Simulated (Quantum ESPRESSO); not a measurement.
# Vibrational modes of LiBr

LiBr, hexagonal, space group P6₃mc (No. 186); a = 4.042 Å and c = 6.480 Å. The arrows show how the atoms move in two of the vibrations at the zone centre; half a period later all arrows turn round. Modes computed with LDA in Quantum ESPRESSO (a plane-wave cutoff of 898 eV and 6 × 6 × 4 k-points), at the computed lattice constants.

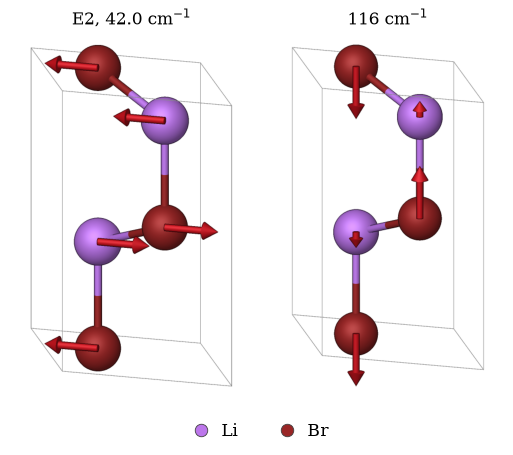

- The E2 mode at 42.0 cm⁻¹ is twofold, so the motion can also point elsewhere; in it Br has 92 % of the kinetic energy. It is seen in Raman scattering.
- The mode at 116 cm⁻¹: Br has 99 % of the kinetic energy.

LiBr normally takes another structure (Fm3̄m).

Measured cost of this study's runs, whether or not they are used above (LDA, LiBr, 4 atoms, k-mesh 6×6×4, cutoff 66 Ry), on shared hosts:

| program | run | hardware | wall time |
| --- | --- | --- | --- |
| Quantum ESPRESSO's pw.x | SCF | 8 MPI ranks of Arm Neoverse V2 | 3.8 s |
| Quantum ESPRESSO's ph.x | phonons by linear response | 8 MPI ranks of Arm Neoverse V2 | 3.6 min |
| Quantum ESPRESSO's dynmat.x | zone-centre modes, IR and Raman | 1 thread of Arm Neoverse V2 | 0.48 s |

Each time is that of one step. Some steps read the files of earlier runs, which need not all be listed here.

[This study's Quantum ESPRESSO runs used a patched development version (8.0dev).]
